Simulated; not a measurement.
# Pt vacancy in Rb₂PtF₆: how the atoms around it move

A Pt vacancy in Rb₂PtF₆, a crystal with space group P3̄m1: charge state −1, in a supercell of 53 atoms whose total spin moment was set to 3 μB. The atoms were relaxed with r²SCAN.

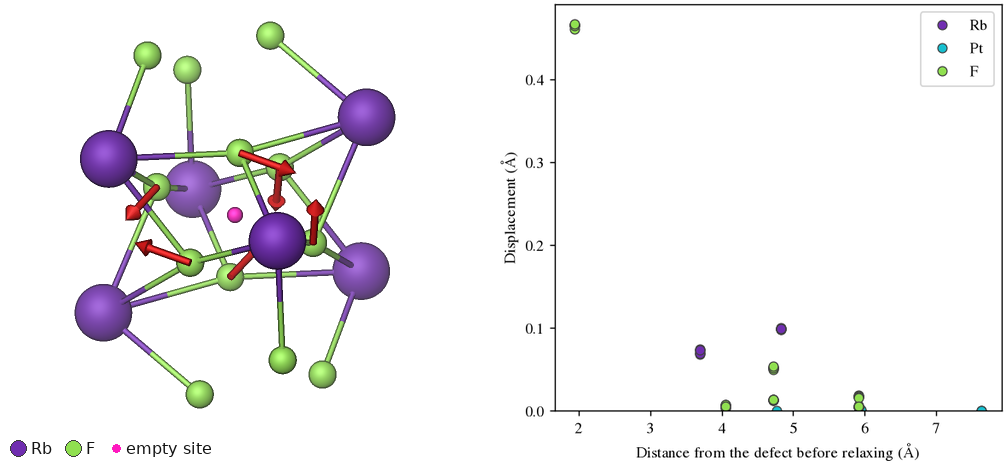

Left: the surroundings of the defect before relaxing, with arrows 3 times as long as the displacements. Right: how far each atom moves.

The nearest neighbours of the empty site are six F. Their distance from it grows from 1.95 to 2.02 Å on average. Most of their motion is sideways: the closest two of them approach each other from 2.67 to 2.03 Å. The largest displacement is 0.47 Å; beyond 4.8 Å, half the shortest distance between a defect and its periodic image, no atom moves by more than 0.11 Å.

Measured cost: 7.4 min on 4 threads of Arm Neoverse V1, shared host (relaxation of atoms, r2SCAN, spin-polarised, Rb12Pt5F36, 53 atoms, charge -1, k-mesh 1×1×1, cutoff 500 eV).
